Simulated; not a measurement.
Field-gradient calculation, with input and output: InSb

The run: field-gradient calculation of InSb (2 atoms in the cell). Method and program: DFT, PBE, plane waves, PAW, no spin polarisation.

The structure derives from an entry of the Crystallography Open Database.

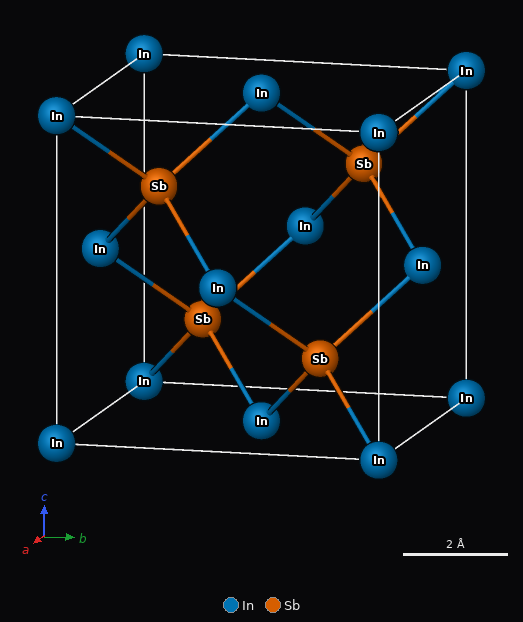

Figure 1. The structure as given in the input (ball-and-stick view of the cell 4 times as large as that of the calculation, set on its symmetry axes, seen slightly off an axis). Near neighbours in the crystal (not all of them lie inside the picture): In has 4 Sb at 2.81 Å; Sb has 4 In at 2.81 Å.

### Input file
```yaml
crystal:
  lattice:
    - [0.0, 3.2391, 3.2391]
    - [3.2391, 0.0, 3.2391]
    - [3.2391, 3.2391, 0.0]
  atoms:
    - { symbol: In, position: [0.0, 0.0, 0.0] }
    - { symbol: Sb, position: [0.75, 0.75, 0.75] }
kpoints:
  mp_grid: { grid: [12, 12, 12] }
scf:
  occupations: { method: fermi_dirac, width: 0.05 }
  mixing: { preconditioner: resta }
  algorithm: direct_min
hamiltonian:
  xc: pbe
  pseudopotentials: { kind: paw }
output:
  forces: true
  stress: true
  populations: true
  efg:
    quadrupole_moments_barn: { In: 0.772, Sb: -0.543 }
    contact_densities: true
  write_density: true
  write_potential: true
  elf: true
  volumetric_format: npy
basis:
  ecutwfc: "450 eV"
```

Machine: 1 thread of Intel Xeon @ 2.90GHz (Ice Lake), 64 GiB of memory available, shared host.

Launch command:
```bash
dft run input.yaml --threads 1 --pin off --max-ram 3072MiB --backend cpu --events-out ev --progress --plain --runs-dir out
```

### Output
```
In, Sb: output.efg is read without spin–orbit coupling, which moves field gradients at and beside such atoms by some per cent and up to a factor of two; PAW files take it under magnetization.noncollinear and magnetization.spin_orbit
Engine: dft, x86_64-unknown-linux-gnu
Pseudopotentials: kind: paw
Pseudopotential: In, paw, valence charge 13, recommended cutoff 420 eV (normal), In.paw
Pseudopotential: Sb, paw, valence charge 15, recommended cutoff 420 eV (normal), Sb.paw
Functional definition: PBE
  parameter kappa = 0.804
  parameter beta = 0.06672455060314922
  exchange = pbe_x(kappa = kappa, mu = beta*pi^2/3)
  correlation = pbe_c(beta = beta)
Crystal: 2 atoms, lattice volume = 67.968 Å³
Basis set: ecut = 450 eV, 1459 PW (Γ), exchange–correlation on 64×64×64 points (8 copies of the dense FFT grid, shifted against one another)
Bands: 18, of which v1, the nominal top of the filled ones, is band 14 counted from 1 (13 counted from 0)
Symmetry: 24 space group operations
Space group: F-43m (ITA 216), of the structure as read, at distance tolerance 4.1e-5 Å
k-points: 72 of 1728 (time reversal used)
Non-local potential: In, projectors of the file, l = 0: 2, l = 1: 2, l = 2: 2, l = 3: 2
Non-local potential: Sb, projectors of the file, l = 0: 2, l = 1: 2, l = 2: 2, l = 3: 2
PAW form: soft (Blöchl's): semilocal exchange-correlation on the pseudo side does not see the compensation charge
PAW one-centre angular grid: In, 590 points (default); XC on 64 Gauss nodes
PAW one-centre angular grid: Sb, 590 points (default); XC on 64 Gauss nodes
Initial density: superposition of atomic densities (neutral atoms: chi_scale 0, normalization atom), corrected by the library's trained network
Initial wavefunctions: pseudopotential atomic-orbital guess
Functional: x = pbe(κ = 0.804, μ = 0.2195149727645171), c = pbe(β = 0.06672455060314922)
SCF iter   1: F=—  HF=-12082.543527 eV  |F-HF|=—  |Δ(HF+E_count)|=         —  Δρ=1.89e-3  dr2=6.17e-3  ethr=1.77e-3  ⟨swp⟩=8.2  Hψ=5593  notcnv=0
preconditioner: resta → Resta (q_TF=auto, 2.353 Å⁻¹)  ε∞=2.8, the Penn estimate 2.847218944532372  [insulator: Δε(μ)=0.521 eV  Ē_g=14.060 eV  σ=0.050 eV  W_gap=0.86  ℏωp=19.1 eV]
SCF iter   2: F=—  HF=-12082.543600 eV  |F-HF|=—  |Δ(HF+E_count)|=   7.28e-5  Δρ=7.83e-4  dr2=7.68e-4  ethr=2.20e-5  ⟨swp⟩=4.5  Hψ=3935  notcnv=0  defer=4
iter 3 solved again at ethr=8.99e-8 eV; its pass at ethr=2.74e-6 eV (dr2=2.52e-5 eV) is discarded
SCF iter   3: F=—  HF=-12082.543333 eV  |F-HF|=—  |Δ(HF+E_count)|=   2.67e-4  Δρ=2.24e-4  dr2=2.07e-5  ethr=8.99e-8  ⟨swp⟩=4.0  Hψ=6334  notcnv=0
eigensolver tolerance schedule: the retry pair's looser diagonalisation over-reported the residual by 0.22 of it (diagonalisation noise at 0.23 of the residual, at the tolerance the schedule requests for it); recorded, not acted on — ethr = c·dr2/N_el stays at c = 1.0e-1
SCF iter   4: F=—  HF=-12082.543320 eV  |F-HF|=—  |Δ(HF+E_count)|=   1.22e-5  Δρ=3.43e-5  dr2=7.29e-7  ethr=7.38e-8  ⟨swp⟩=2.9  Hψ=2426  notcnv=0
SCF iter   5: F=-12082.543320 eV  HF=-12082.543320 eV  |F-HF|=3.46e-10  |Δ(HF+E_count)|=   8.09e-8  Δρ=1.94e-6  dr2=7.71e-10  ethr=2.60e-9  ⟨swp⟩=3.1  Hψ=2936  notcnv=0
SCF 1 converged in 5 iterations: F = -12082.543320 eV  dr2 = 7.71e-10
  Residual-converged pass: ⟨swp⟩=8.0  Hψ=7134  notcnv=0  max |occ|·‖R‖ = 9.5e-9 eV (tolerance 1.0e-8 eV)  dr2=7.66e-10  dr2_onsite=6.27e-10  max |Δocc| = 1.4e-9
  greatest PAW one-centre occupation: 0.995 electrons in one spin orbital (limit 2), on the Sb atom at site 1 (counted from 0), in its partial waves of l = 2
```

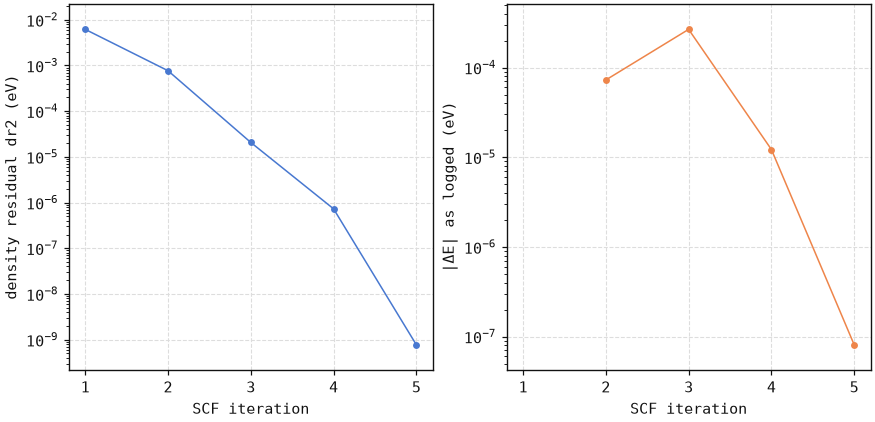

Figure 2. Convergence of the self-consistent field: density residual dr2 and size of the energy change against the SCF iteration. The residual falls at every step.

```
SCF converged after 5 iterations
Stability not checked: this state was not tested for a lower state beside it, because a direct minimisation reached the state, and no test of it is asked (direct_minimisation; see scf.lower_state_search)
Free energy (F): -12082.543320 eV
Harris-Foulkes:  -12082.543320 eV  (|F-HF|=3.46e-10)
Internal energy: -12082.543080 eV  (E = F + TS)
E sigma→0 (E₀):  -12082.543200 eV
Entropy (-TS):   -0.000241 eV (-0.120 meV/atom)
Fermi energy:    7.480335 eV
--- Per-component energies (eV) ---
  E_band       = -260.413975
  E_kinetic    = 451.053569
  E_local      = -3200.375208  (includes V_loc(G=0)·N_el)
  E_nonlocal   = 729.962478
  E_hartree    = 1377.404696
  E_xc         = -353.855228
  E_vxc        = -195.741809  (∫ρ·V_xc dr)
  E_paw        = -8731.480820  (= ΣΔE_a)
  E_vpaw       = -800.122313  (= ΣTr[D̂ρ^β])
  E_aug_tail   = 0.000018  (compensation charges beyond the density's cutoff)
  E_ewald      = -2355.252583
  E_smearing   = -0.000241  (= −TS)
  E_closure    = 0.000000  (closes the sum)
  Σ components = -12082.543320   (vs F -12082.543320, Δ=0.00e0)
--- Forces (eV/Å), atoms counted from 1 ---
  atom   1  In    -0.00000000    -0.00000000    -0.00000000
  atom   2  Sb     0.00000000    -0.00000000     0.00000000
  max |Σ_I F_I| component: 3.70e-17 eV/Å
--- Stress (GPa, compression-positive) ---
        3.139194       0.000000      -0.000000
        0.000000       3.139194       0.000000
       -0.000000       0.000000       3.139194
  P = ⅓ Tr σ = 3.1392 GPa (31.392 kbar)
--- PAW observables at the nuclei: V_zz in 10²¹ V/m², potentials from the cell's mean, atoms counted from 1 ---
  atom   1  In V_zz =    -0.000000   η = 0.0000   by run symmetry: forbidden   C_q = -0.0000 MHz
            electrostatic potential = -7936.692092 V   contact ρ = 1133023.173025 e/Å³
  atom   2  Sb V_zz =    +0.000000   η = 0.0000   by run symmetry: forbidden   C_q = -0.0000 MHz
            electrostatic potential = -8407.675626 V   contact ρ = 1350069.925312 e/Å³
--- Band table (eV; the first three rows and the last of 72) ---
  k-point 0: bands = ["-21.1826", "-21.1826", "-21.1826", "-21.1660", "-21.1660", "-7.2077", "-7.2077", "-7.2077", "-7.1228", "-7.1228", "-3.3323", "7.1991", "7.3894", "7.3894", "7.3894", "10.3622", "10.3622", "10.3622"]
  k-point 1: bands = ["-21.1826", "-21.1825", "-21.1825", "-21.1659", "-21.1659", "-7.2110", "-7.2061", "-7.2061", "-7.1229", "-7.1229", "-3.2688", "6.1424", "7.2895", "7.2895", "8.1324", "10.4970", "10.5017", "10.5017"]
  k-point 2: bands = ["-21.1826", "-21.1823", "-21.1823", "-21.1658", "-21.1658", "-7.2200", "-7.2021", "-7.2021", "-7.1232", "-7.1232", "-3.0832", "4.9306", "7.0551", "7.0551", "8.3757", "10.8168", "10.8168", "11.1200"]
  k-point 71: bands = ["-21.1823", "-21.1823", "-21.1805", "-21.1659", "-21.1647", "-7.2771", "-7.1763", "-7.1657", "-7.1321", "-7.1221", "-1.3234", "1.5975", "4.5325", "4.6641", "10.9006", "11.3901", "11.6347", "12.3475"]
--- Löwdin populations: 2 sites ---
  site symbol       q [e]
     0     In     13.0387
     1     Sb     14.9210
  spilling = 0.001438 (of n_electrons = 28.000000)
```

### File populations.tsv
```
# site	symbol	l	j	q
# orbitals = lowdin
# n_electrons = 28.000000
# spilling = 0.001438
0	In	0_5S	-	1.169051
0	In	1_5P	-	1.884879
0	In	2_4D	-	9.984772
1	Sb	0_5S	-	1.472661
1	Sb	1_5P	-	3.454858
1	Sb	2_4D	-	9.993503
```

### File rho_z.tsv
```
# z_ang	rho[e/angstrom^3]
# format = dft-planar-average/11
# lattice	0.000000000	3.239100000	3.239100000
# lattice	3.239100000	0.000000000	3.239100000
# lattice	3.239100000	3.239100000	0.000000000
# sites	2
# site	49	0.000000000	0.000000000	0.000000000
# site	51	4.858650000	4.858650000	4.858650000
0.000000	7.474107e-1
0.143149	6.933707e-1
0.286299	5.940992e-1
0.429448	4.716548e-1
0.572597	3.502216e-1
0.715747	2.476258e-1
0.858896	1.722210e-1
1.002045	1.233653e-1
1.145195	9.464082e-2
1.288344	7.867468e-2
1.431493	7.049424e-2
1.574643	6.762281e-2
1.717792	6.882929e-2
1.860942	7.360171e-2
2.004091	8.206943e-2
2.147240	9.483909e-2
2.290390	1.131002e-1
2.433539	1.396074e-1
2.576688	1.807711e-1
2.719838	2.482376e-1
2.862987	3.555842e-1
3.006136	5.066905e-1
3.149286	6.809920e-1
3.292435	8.312524e-1
3.435584	9.061157e-1
3.578734	8.861263e-1
3.721883	8.011234e-1
3.865032	7.102131e-1
4.008182	6.622373e-1
4.151331	6.699526e-1
4.294480	7.114487e-1
4.437630	7.485239e-1
```

### File v_z.tsv
```
# z_ang	v_es[eV]	v_tot[eV]
# format = dft-planar-average/11
# xc	pbe
# density_cutoff_ev	1800
# datasets	In=:simpson_from_first_knot:soft	Sb=:simpson_from_first_knot:soft
# lattice	0.000000000	3.239100000	3.239100000
# lattice	3.239100000	0.000000000	3.239100000
# lattice	3.239100000	3.239100000	0.000000000
# sites	2
# site	49	0.000000000	0.000000000	0.000000000
# site	51	4.858650000	4.858650000	4.858650000
0.000000	5.415180e-1	-1.047397e1
0.143149	1.359491e0	-9.272757e0
0.286299	2.210076e0	-7.937881e0
0.429448	3.124542e0	-6.440646e0
0.572597	4.155256e0	-4.741247e0
0.715747	5.295398e0	-2.878082e0
0.858896	6.487704e0	-9.700489e-1
1.002045	7.632468e0	7.991428e-1
1.145195	8.599504e0	2.236089e0
1.288344	9.288099e0	3.209456e0
1.431493	9.721504e0	3.772271e0
1.574643	9.971195e0	4.073665e0
1.717792	1.005231e1	4.144451e0
1.860942	9.962678e0	3.951213e0
2.004091	9.680205e0	3.478772e0
2.147240	9.158644e0	2.690334e0
2.290390	8.390036e0	1.575089e0
2.433539	7.454909e0	2.199919e-1
2.576688	6.474938e0	-1.251866e0
2.719838	5.549227e0	-2.726585e0
2.862987	4.722981e0	-4.117150e0
3.006136	3.998441e0	-5.376086e0
3.149286	3.349912e0	-6.501348e0
3.292435	2.729978e0	-7.532459e0
3.435584	2.038352e0	-8.570576e0
3.578734	1.232605e0	-9.676112e0
3.721883	4.078692e-1	-1.077178e1
3.865032	-2.969477e-1	-1.169574e1
4.008182	-7.624601e-1	-1.228992e1
4.151331	-9.078406e-1	-1.245691e1
4.294480	-7.024607e-1	-1.217042e1
4.437630	-1.852674e-1	-1.147759e1
```

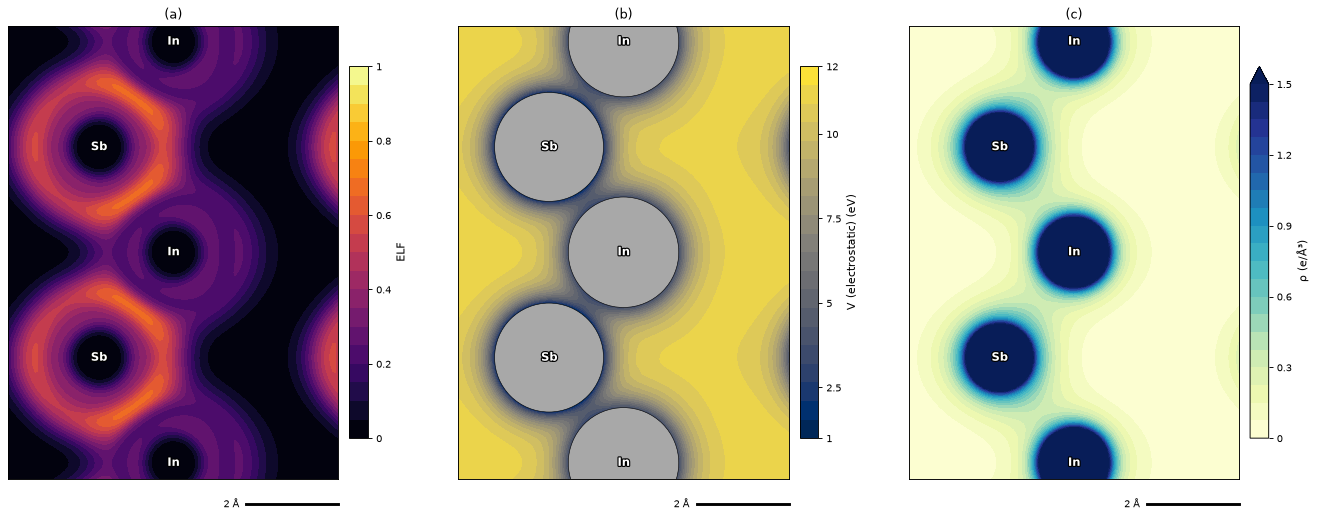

Figure 3. (a) electron localisation function; (b) electrostatic potential (local pseudopotential plus Hartree) felt by an electron; (c) valence electron density on the (110) plane of the conventional cell. Grey discs, where drawn, cover atomic cores. The section cuts through In and Sb sites. In–Sb (2.81 Å): the density is about 0.36 e/Å³ at the midpoint; the ELF peaks at about 0.65 between the atoms. Away from the nuclei the density in this plane falls to 0.009 e/Å³ at its lowest. Outside the cores the potential energy rises away from the atoms and is highest about 2.8 Å from the nearest atoms; outside the discs it spans about 10 eV, and its zero is arbitrary. In a PAW calculation such maps are meaningful between the atoms, not at the nuclei.

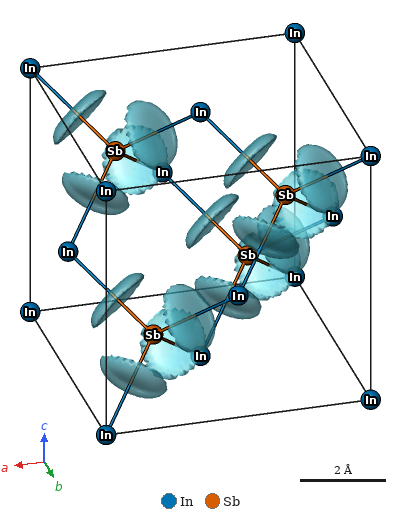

Figure 4. Isosurface of the electron localisation function at 0.6 (cyan), seen at an oblique angle. Core shells and regions of very low density are left out. Sticks mark near contacts. The outline is the cell set on symmetry axes. Values along the shortest contacts: In–Sb (2.81 Å): the ELF peaks at about 0.65 between the atoms.

### Key numbers

```tsv
quantity	value
outcome	converged
space group (tolerance 0.01 Å)	F-43m (216)
electrons treated	28
free energy	−12082.5433 eV
Fermi energy	7.480 eV
pressure	3.14 GPa
field gradient V_zz (10²¹ V/m²)	zero at all sites
largest force (length of the vector)	under 0.001 eV/Å
wall time	14 s
peak memory	0.56 GiB
```

Settings chosen away from the usual ones: scf.mixing.preconditioner = "resta", basis.ecutwfc = "450 eV", scf.algorithm = "direct_min". The program warns: the field gradients leave out spin–orbit coupling.
